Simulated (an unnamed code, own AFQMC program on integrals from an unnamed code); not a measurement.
# SiH2O (triplet): AFQMC on the coupled-cluster ladder at distance O1–H3 along a hydrogen transfer = 1.057 Å, cc-pVTZ

How near does AFQMC come to the top of the ladder for SiH2O (triplet)?

Method: cc-pVTZ, frozen cores; program: unnamed code, Gaussian basis, and an in-house AFQMC program on its integrals; all values are calculated.

The runs, in order: PBE (unrestricted); CCSD(T) on UHF; r2SCAN (unrestricted); PBE0 (unrestricted); B3LYP (unrestricted); wB97M-V (unrestricted); CCSDT(Q) on UHF; B2PLYP (unrestricted); CCSD(T) on UHF; CCSD(T) on UHF; Phaseless AFQMC, CISD trial on UHF; Phaseless AFQMC, single-determinant trial on UHF.

## 1. What is computed

The geometry derives from fragments relaxed apart (PBE0/def2-TZVP) and kept rigid, so it is no stationary point. A hydrogen atom is moved between rigid fragments.

4 atoms, charge 0, spin multiplicity 3.

Atoms are counted from 1 here; the program's logs count them from 0.

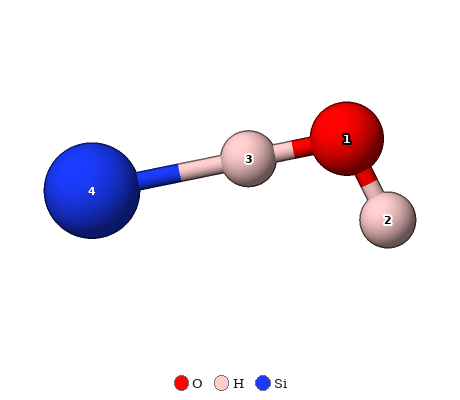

The structure; oxygen red, hydrogen pink, silicon blue; atoms are numbered from 1 in the order of the file.

## 2. PBE (unrestricted)

Input file in.yaml:

```yaml
crystal:
  periodic: [false, false, false]
  atoms:
    - {symbol: O, position_ang: [-0.886923, -0.231644, 0.000000]}
    - {symbol: H, position_ang: [-1.136232, 0.694932, 0.000000]}
    - {symbol: H, position_ang: [0.170077, -0.231644, 0.000000]}
    - {symbol: Si, position_ang: [1.853077, -0.231644, 0.000000]}
basis:
  gaussian: {orbitals: cc-pVTZ}
magnetization: {spin_polarized: true, initial_magnetization: 2}
hamiltonian: {xc: {name: PBE}}
output: {orbitals: {seedname: orbitals}}
```

Run with:

```bash
$ dft run in.yaml --threads 1 --pin off --events-out ev --progress --plain --max-ram 5632MiB --backend cpu
```

Standard output:

```text
Functional definition: PBE
  name "PBE"
  cite "Perdew, Burke & Ernzerhof, Phys. Rev. Lett. 77, 3865 (1996) doi:10.1103/PhysRevLett.77.3865"
  parent pbe
  parameter kappa = 0.804
  parameter beta = 0.06672455060314922
  exchange = pbe_x(kappa = kappa, mu = beta*pi^2/3)
  correlation = pbe_c(beta = beta)
562 factors; their error is unknown
mean field evaluation 1: about -9941.1257 eV, gradient 4.4e1 eV
mean field evaluation 2: about -9793.6301 eV, gradient 1.4e2 eV
mean field evaluation 4: about -9947.5051 eV, gradient 8.7e0 eV
mean field evaluation 8: about -9948.0296 eV, gradient 1.3e-1 eV
mean field evaluation 16: about -9948.0015 eV, gradient 2.0e-4 eV
mean field evaluation 32: about -9948.0023 eV, gradient 5.1e-3 eV
mean field evaluation 64: about -9947.7581 eV, gradient 3.2e0 eV
mean field evaluation 96: about -9947.9703 eV, gradient 2.1e-1 eV
mean field -9948.00231317 eV, -365.5823420107 hartree, gradient 6.7e-6 eV, S^2 2.005044; 12 other end points of the search recorded, 0 dependent functions left out
reference -9948.00234259 eV, -365.5823430922 hartree; 13, 11 occupied and 79, 81 virtual orbitals, 562 factors
Total energy: -9948.00234259 eV, -365.5823430922 hartree
```

Run time: 10 s. Hardware: 1 thread of AMD EPYC 7R13 (Zen 3), shared host; peak memory 1.6 GiB.

From the report: ⟨S²⟩ of the determinant 2.005 (pure triplet: 2.00).

## 3. CCSD(T) on UHF

Changes to in.yaml since step 2:

```diff
@@ -10,3 +10,2 @@
 magnetization: {spin_polarized: true, initial_magnetization: 2}
-hamiltonian: {xc: {name: PBE}}
-output: {orbitals: {seedname: orbitals}}
+correlation: {method: ccsd_t, electrons: outside_noble_gas, hamiltonian_folder: ham}
```

Run with:

```bash
$ dft run in.yaml --threads 1 --pin off --events-out ev --progress --plain --max-ram 16896MiB --backend cuda --devices 0, --max-vram 18GiB
```

Standard output, shortened:

```text
Functional definition: HF
  name "HF"
  cite "Fock, Z. Phys. 61, 126 (1930) doi:10.1007/BF01340294"
  parent pbe
[...]
553 factors; integrals over basis functions are off by at most 1.3e-3 eV
[...]
mean field -9928.42320677 eV, -364.8628231219 hartree, gradient 5.5e-6 eV, S^2 2.023312; 17 other end points of the search recorded, 0 dependent functions left out
determinant -9928.42320677 eV, -364.8628231219 hartree, with singles and doubles -9938.21578605 eV, -365.2226937726 hartree
determinant -9928.37395053 eV, -364.8610129884 hartree, with singles and doubles -9938.14821868 eV, -365.2202107177 hartree
determinant -9928.36512592 eV, -364.8606886901 hartree, with singles and doubles -9938.14511217 eV, -365.2200965556 hartree
determinant -9928.33237571 eV, -364.8594851419 hartree, with singles and doubles -9938.14842045 eV, -365.2202181325 hartree
[...]
determinant -9928.42320677 eV, -364.8628231219 hartree, with singles and doubles -9938.13507452 eV, -365.2197276788 hartree
determinant -9928.37395053 eV, -364.8610129884 hartree, with singles and doubles -9938.06750738 eV, -365.2172446320 hartree
determinant -9928.36512592 eV, -364.8606886901 hartree, with singles and doubles -9938.06696292 eV, -365.2172246236 hartree
determinant -9928.33237571 eV, -364.8594851419 hartree, with singles and doubles -9938.06853133 eV, -365.2172822615 hartree
6 core orbitals not correlated: weight in the atoms' cores, before any rotation towards them, 1.000 or more for the frozen orbitals, at most 0.000 for the correlated occupied ones
reference -9928.42320677 eV, -364.8628231219 hartree; 7, 5 occupied and 79, 81 virtual orbitals, 553 factors
second order -9.13980727 eV of doubles, -0.00000000 eV of singles
cycle   1  -9.71186780 eV  change   -5.1e-8 eV  update   2.3e-6
perturbative correction -0.35586972 eV, -0.0130779709 hartree
Total energy: -9938.49094429 eV, -365.2328056516 hartree
```

It took 18 s on 1 × NVIDIA H100 80GB HBM3 with 1 thread of AMD EPYC 7R13 (Zen 3), shared host; peak host memory 1.6 GiB.

From the report: ⟨S²⟩ of the determinant 2.023 (pure triplet: 2.00); correlation -10.0677 eV; T1 0.015; largest double amplitude 0.06.

This run also writes the integrals to the folder ham.

## 4. r2SCAN (unrestricted)

Changes to in.yaml since step 3:

```diff
@@ -10,2 +10,2 @@
 magnetization: {spin_polarized: true, initial_magnetization: 2}
-correlation: {method: ccsd_t, electrons: outside_noble_gas, hamiltonian_folder: ham}
+hamiltonian: {xc: {name: r2SCAN}}
```

Run with:

```bash
$ dft run in.yaml --threads 1 --pin off --events-out ev --progress --plain --max-ram 5632MiB --backend cpu
```

Standard output, shortened:

```text
Functional definition: r2SCAN
  name "r2SCAN"
  cite "Furness, Kaplan, Ning, Perdew & Sun, J. Phys. Chem. Lett. 11, 8208 (2020) doi:10.1021/acs.jpclett.0c02405"
  cite "Furness, Kaplan, Ning, Perdew & Sun, J. Phys. Chem. Lett. 11, 9248 (2020) doi:10.1021/acs.jpclett.0c03077"
  parent r2scan
[...]
562 factors; their error is unknown
[...]
mean field -9952.35144072 eV, -365.7421695004 hartree, gradient 8.9e-6 eV, S^2 2.010456; 10 other end points of the search recorded, 0 dependent functions left out
reference -9952.35145087 eV, -365.7421698733 hartree; 13, 11 occupied and 79, 81 virtual orbitals, 562 factors
Total energy: -9952.35145087 eV, -365.7421698733 hartree
```

It took 20 s on 1 thread of AMD EPYC 7R13 (Zen 3), shared host; peak memory 1.6 GiB.

From the report: ⟨S²⟩ of the determinant 2.010 (pure triplet: 2.00).

## 5. PBE0 (unrestricted)

Changes to in.yaml since step 4:

```diff
@@ -10,2 +10,3 @@
 magnetization: {spin_polarized: true, initial_magnetization: 2}
-hamiltonian: {xc: {name: r2SCAN}}
+hamiltonian: {xc: {name: PBE0}}
+output: {orbitals: {seedname: orbitals}}
```

Same command.

Standard output:

```text
Functional definition: PBE0
  name "PBE0"
  cite "Adamo & Barone, J. Chem. Phys. 110, 6158 (1999) doi:10.1063/1.478522"
  cite "Perdew, Burke & Ernzerhof, Phys. Rev. Lett. 77, 3865 (1996) doi:10.1103/PhysRevLett.77.3865"
  parent pbe
  parameter a = 0.25
  parameter kappa = 0.804
  parameter beta = 0.06672455060314922
  exchange = (1 - a)*pbe_x(kappa = kappa, mu = beta*pi^2/3) + a*exact_x
  correlation = pbe_c(beta = beta)
571 factors; their error is unknown
mean field evaluation 1: about -9943.3581 eV, gradient 3.8e1 eV
mean field evaluation 2: about -9866.5210 eV, gradient 1.1e2 eV
mean field evaluation 4: about -9948.5199 eV, gradient 2.7e0 eV
mean field evaluation 8: about -9948.5522 eV, gradient 5.6e-2 eV
mean field evaluation 16: about -9948.5844 eV, gradient 2.2e-4 eV
mean field evaluation 32: about -9948.4607 eV, gradient 3.2e0 eV
mean field -9948.58444769 eV, -365.6037350598 hartree, gradient 1.9e-6 eV, S^2 2.006889; 2 other end points of the search recorded, 0 dependent functions left out
reference -9948.58447007 eV, -365.6037358822 hartree; 13, 11 occupied and 79, 81 virtual orbitals, 571 factors
Total energy: -9948.58447007 eV, -365.6037358822 hartree
```

Wall time 3.7 s (1 thread of AMD EPYC 7R13 (Zen 3), shared host); peak memory 1.6 GiB.

From the report: ⟨S²⟩ of the determinant 2.007 (pure triplet: 2.00).

## 6. B3LYP (unrestricted)

Changes to in.yaml since step 5:

```diff
@@ -10,3 +10,2 @@
 magnetization: {spin_polarized: true, initial_magnetization: 2}
-hamiltonian: {xc: {name: PBE0}}
-output: {orbitals: {seedname: orbitals}}
+hamiltonian: {xc: {name: B3LYP}}
```

Same command.

Standard output, shortened:

```text
Functional definition: B3LYP
  name "B3LYP"
  cite "Stephens, Devlin, Chabalowski & Frisch, J. Phys. Chem. 98, 11623 (1994) doi:10.1021/j100096a001"
  cite "Becke, Phys. Rev. A 38, 3098 (1988) doi:10.1103/PhysRevA.38.3098"
  cite "Lee, Yang & Parr, Phys. Rev. B 37, 785 (1988) doi:10.1103/PhysRevB.37.785"
  cite "Vosko, Wilk & Nusair, Can. J. Phys. 58, 1200 (1980) doi:10.1139/p80-159"
[...]
571 factors; their error is unknown
[...]
mean field -9954.76634739 eV, -365.8309156837 hartree, gradient 2.5e-6 eV, S^2 2.005076; 6 other end points of the search recorded, 0 dependent functions left out
reference -9954.76652785 eV, -365.8309223152 hartree; 13, 11 occupied and 79, 81 virtual orbitals, 571 factors
Total energy: -9954.76652785 eV, -365.8309223152 hartree
```

Wall time 8.5 s (1 thread of AMD EPYC 7R13 (Zen 3), shared host); peak memory 1.6 GiB.

From the report: ⟨S²⟩ of the determinant 2.005 (pure triplet: 2.00).

## 7. wB97M-V (unrestricted)

Changes to in.yaml since step 6:

```diff
@@ -10,2 +10,3 @@
 magnetization: {spin_polarized: true, initial_magnetization: 2}
-hamiltonian: {xc: {name: B3LYP}}
+hamiltonian: {xc: {name: wB97M-V}}
+output: {orbitals: {seedname: orbitals}}
```

The command is unchanged.

Standard output, shortened:

```text
Functional definition: wB97M-V
  name "wB97M-V"
  cite "Mardirossian & Head-Gordon, J. Chem. Phys. 144, 214110 (2016) doi:10.1063/1.4952647"
  cite "Becke, J. Chem. Phys. 107, 8554 (1997) doi:10.1063/1.475007"
  cite "Vydrov & Van Voorhis, J. Chem. Phys. 133, 244103 (2010) doi:10.1063/1.3521275"
  # Of w^i u^j: cxij and so on, Table III.
[...]
  gx(w, u) = 1 - cx + cx01*u + cx10*w
  gss(w, u) = css00 + css04*u^4 + css10*w + css20*w^2 + css43*w^4*u^3
  gos(w, u) = cos00 + cos10*w + (cos20 + cos21*u)*w^2 + (cos60 + cos61*u)*w^6
[...]
      + integral(e_c_pw_mod_opposite_spin*gos(b97_w_opposite, b97_u_opposite)) + vv10(b, c)
571 factors; their error is unknown
121 factors; integrals over basis functions are off by at most 1.2e-4 eV
[...]
mean field -9952.70600826 eV, -365.7551996172 hartree, gradient 3.0e-6 eV, S^2 2.003111; 2 other end points of the search recorded, 0 dependent functions left out
reference -9952.70603857 eV, -365.7552007308 hartree; 13, 11 occupied and 79, 81 virtual orbitals, 571 factors
Total energy: -9952.70603857 eV, -365.7552007308 hartree
```

Wall time 13 s (1 thread of AMD EPYC 7R13 (Zen 3), shared host); peak memory 1.6 GiB.

From the report: ⟨S²⟩ of the determinant 2.003 (pure triplet: 2.00).

## 8. CCSDT(Q) on UHF

Changes to in.yaml since step 7:

```diff
@@ -10,3 +10,2 @@
 magnetization: {spin_polarized: true, initial_magnetization: 2}
-hamiltonian: {xc: {name: wB97M-V}}
-output: {orbitals: {seedname: orbitals}}
+correlation: {method: ccsdt_q, electrons: outside_noble_gas}
```

Run with:

```bash
$ dft run in.yaml --threads 1 --pin off --events-out ev --progress --plain --max-ram 16896MiB --backend cuda --devices 0, --max-vram 18GiB
```

Standard output, shortened:

```text
Functional definition: HF
  name "HF"
  cite "Fock, Z. Phys. 61, 126 (1930) doi:10.1007/BF01340294"
  parent pbe
[...]
1125 factors; integrals over basis functions are off by at most 1.9e-7 eV
[...]
mean field -9928.42323180 eV, -364.8628240416 hartree, gradient 3.5e-6 eV, S^2 2.023312; 17 other end points of the search recorded, 0 dependent functions left out
determinant -9928.42323180 eV, -364.8628240416 hartree, with singles and doubles -9938.21583608 eV, -365.2226956113 hartree
determinant -9928.37398365 eV, -364.8610142055 hartree, with singles and doubles -9938.14827634 eV, -365.2202128368 hartree
determinant -9928.36515078 eV, -364.8606896037 hartree, with singles and doubles -9938.14516179 eV, -365.2200983790 hartree
determinant -9928.33240647 eV, -364.8594862724 hartree, with singles and doubles -9938.14847908 eV, -365.2202202871 hartree
[...]
determinant -9928.37398365 eV, -364.8610142055 hartree, with singles and doubles -9938.06753875 eV, -365.2172457848 hartree
determinant -9928.36515078 eV, -364.8606896037 hartree, with singles and doubles -9938.06698570 eV, -365.2172254606 hartree
determinant -9928.33240647 eV, -364.8594862724 hartree, with singles and doubles -9938.06856099 eV, -365.2172833515 hartree
6 core orbitals not correlated: weight in the atoms' cores, before any rotation towards them, 1.000 or more for the frozen orbitals, at most 0.000 for the correlated occupied ones
reference -9928.42323180 eV, -364.8628240416 hartree; 7, 5 occupied and 79, 81 virtual orbitals, 1125 factors
second order -9.13983824 eV of doubles, -0.00000000 eV of singles
cycle   1  -9.36680325 eV  change   -2.3e-1 eV  update   9.1e-2
[...]
cycle  20  -10.09204068 eV  change   -6.6e-7 eV  update   1.3e-6
perturbative correction -0.01995344 eV, -0.0007332754 hartree
Total energy: -9938.53522592 eV, -365.2344329713 hartree
```

Wall time 42 s (1 × NVIDIA H100 80GB HBM3 with 1 thread of AMD EPYC 7R13 (Zen 3), shared host); peak host memory 1.6 GiB.

From the report: ⟨S²⟩ of the determinant 2.023 (pure triplet: 2.00); correlation -10.1120 eV; T1 0.016; largest double amplitude 0.07.

## 9. B2PLYP (unrestricted)

Changes to in.yaml since step 8:

```diff
@@ -10,2 +10,3 @@
 magnetization: {spin_polarized: true, initial_magnetization: 2}
-correlation: {method: ccsdt_q, electrons: outside_noble_gas}
+hamiltonian: {xc: {name: B2PLYP}}
+correlation: {electrons: outside_noble_gas}
```

Run with:

```bash
$ dft run in.yaml --threads 1 --pin off --events-out ev --progress --plain --max-ram 5632MiB --backend cpu
```

Standard output, shortened:

```text
Functional definition: B2PLYP
  name "B2PLYP"
  cite "Grimme, J. Chem. Phys. 124, 034108 (2006) doi:10.1063/1.2148954"
  cite "Becke, Phys. Rev. A 38, 3098 (1988) doi:10.1103/PhysRevA.38.3098"
  cite "Lee, Yang & Parr, Phys. Rev. B 37, 785 (1988) doi:10.1103/PhysRevB.37.785"
[...]
553 factors; integrals over basis functions are off by at most 1.3e-3 eV
[...]
mean field -9946.49216035 eV, -365.5268449182 hartree, gradient 5.7e-6 eV, S^2 2.010800; 5 other end points of the search recorded, 0 dependent functions left out
6 core orbitals not correlated: weight in the atoms' cores, before any rotation towards them, 1.000 or more for the frozen orbitals, at most 0.000 for the correlated occupied ones
reference -9946.49227546 eV, -365.5268491486 hartree; 7, 5 occupied and 79, 81 virtual orbitals, 553 factors
second order -11.13505132 eV of doubles, -0.00000000 eV of singles
Total energy: -9949.49873932 eV, -365.6373346575 hartree
```

Run time: 6 s. Hardware: 1 thread of AMD EPYC 7R13 (Zen 3), shared host; peak memory 1.6 GiB.

From the report: ⟨S²⟩ of the determinant 2.011 (pure triplet: 2.00).

## 10. CCSD(T) on UHF

Changes to in.yaml since step 9:

```diff
@@ -8,5 +8,4 @@
 basis:
-  gaussian: {orbitals: cc-pVTZ}
+  gaussian: {orbitals: def2-TZVPP}
 magnetization: {spin_polarized: true, initial_magnetization: 2}
-hamiltonian: {xc: {name: B2PLYP}}
-correlation: {electrons: outside_noble_gas}
+correlation: {method: ccsd_t, electrons: outside_noble_gas}
```

Run with:

```bash
$ dft run in.yaml --threads 1 --pin off --events-out ev --progress --plain --max-ram 16896MiB --backend cuda --devices 0, --max-vram 18GiB
```

Standard output, shortened:

```text
Functional definition: HF
  name "HF"
  cite "Fock, Z. Phys. 61, 126 (1930) doi:10.1007/BF01340294"
  parent pbe
[...]
613 factors; integrals over basis functions are off by at most 1.4e-3 eV
[...]
mean field -9928.41133225 eV, -364.8623867414 hartree, gradient 2.6e-6 eV, S^2 2.023585; 20 other end points of the search recorded, 0 dependent functions left out
determinant -9928.41133225 eV, -364.8623867414 hartree, with singles and doubles -9938.19603733 eV, -365.2219680207 hartree
determinant -9928.35320900 eV, -364.8602507512 hartree, with singles and doubles -9938.12459035 eV, -365.2193423925 hartree
determinant -9928.34687932 eV, -364.8600181398 hartree, with singles and doubles -9938.10709916 eV, -365.2186996033 hartree
determinant -9928.31554907 eV, -364.8588667745 hartree, with singles and doubles -9938.09349039 eV, -365.2181994903 hartree
[...]
determinant -9928.35320900 eV, -364.8602507512 hartree, with singles and doubles -9938.04676753 eV, -365.2164824565 hartree
determinant -9928.34687932 eV, -364.8600181398 hartree, with singles and doubles -9938.02832424 eV, -365.2158046783 hartree
determinant -9928.31554907 eV, -364.8588667745 hartree, with singles and doubles -9938.02152587 eV, -365.2155548427 hartree
determinant -9928.31142575 eV, -364.8587152453 hartree, with singles and doubles -9938.03884009 eV, -365.2161911285 hartree
6 core orbitals not correlated: weight in the atoms' cores, before any rotation towards them, 1.000 or more for the frozen orbitals, at most 0.000 for the correlated occupied ones
reference -9928.41133225 eV, -364.8623867414 hartree; 7, 5 occupied and 88, 90 virtual orbitals, 613 factors
second order -9.12993123 eV of doubles, -0.00000000 eV of singles
cycle   1  -9.70415461 eV  change    1.1e-9 eV  update   2.1e-6
perturbative correction -0.35685657 eV, -0.0131142371 hartree
Total energy: -9938.47234343 eV, -365.2321220826 hartree
```

Wall time 20 s (1 × NVIDIA H100 80GB HBM3 with 1 thread of AMD EPYC 7R13 (Zen 3), shared host); peak host memory 1.6 GiB.

From the report: ⟨S²⟩ of the determinant 2.024 (pure triplet: 2.00); correlation -10.0610 eV; T1 0.016; largest double amplitude 0.06.

## 11. CCSD(T) on UHF

Changes to in.yaml since step 10:

```diff
@@ -8,3 +8,3 @@
 basis:
-  gaussian: {orbitals: def2-TZVPP}
+  gaussian: {orbitals: "def2-QZVPP.json"}
 magnetization: {spin_polarized: true, initial_magnetization: 2}
```

The command is unchanged.

Standard output, shortened:

```text
Functional definition: HF
  name "HF"
  cite "Fock, Z. Phys. 61, 126 (1930) doi:10.1007/BF01340294"
  parent pbe
[...]
1132 factors; integrals over basis functions are off by at most 1.2e-3 eV
[...]
mean field -9928.74590321 eV, -364.8746819972 hartree, gradient 8.7e-6 eV, S^2 2.024126; 19 other end points of the search recorded, 0 dependent functions left out
determinant -9928.74590321 eV, -364.8746819972 hartree, with singles and doubles -9939.23769417 eV, -365.2602482035 hartree
determinant -9928.68769680 eV, -364.8725429511 hartree, with singles and doubles -9939.16705656 eV, -365.2576523191 hartree
determinant -9928.66646394 eV, -364.8717626579 hartree, with singles and doubles -9939.11406531 eV, -365.2557049266 hartree
determinant -9928.63855293 eV, -364.8707369471 hartree, with singles and doubles -9939.11537158 eV, -365.2557529311 hartree
[...]
determinant -9928.74590321 eV, -364.8746819972 hartree, with singles and doubles -9939.03950068 eV, -365.2529647269 hartree
determinant -9928.68769680 eV, -364.8725429511 hartree, with singles and doubles -9938.97115432 eV, -365.2504530446 hartree
determinant -9928.66646394 eV, -364.8717626579 hartree, with singles and doubles -9938.92530837 eV, -365.2487682371 hartree
determinant -9928.63855293 eV, -364.8707369471 hartree, with singles and doubles -9938.94544993 eV, -365.2495084257 hartree
6 core orbitals not correlated: weight in the atoms' cores, before any rotation towards them, 1.000 or more for the frozen orbitals, at most 0.000 for the correlated occupied ones
reference -9928.74590321 eV, -364.8746819972 hartree; 7, 5 occupied and 174, 176 virtual orbitals, 1132 factors
second order -9.85182577 eV of doubles, -0.00000000 eV of singles
cycle   1  -10.29359769 eV  change   -2.3e-7 eV  update   2.5e-6
perturbative correction -0.41459345 eV, -0.0152360282 hartree
Total energy: -9939.45409435 eV, -365.2682007634 hartree
```

Run time: 31 s. Hardware: 1 × NVIDIA H100 80GB HBM3 with 1 thread of AMD EPYC 7R13 (Zen 3), shared host; peak host memory 1.6 GiB.

From the report: ⟨S²⟩ of the determinant 2.024 (pure triplet: 2.00); correlation -10.7082 eV; T1 0.016; largest double amplitude 0.06.

(Continued in part 2 of 2.)
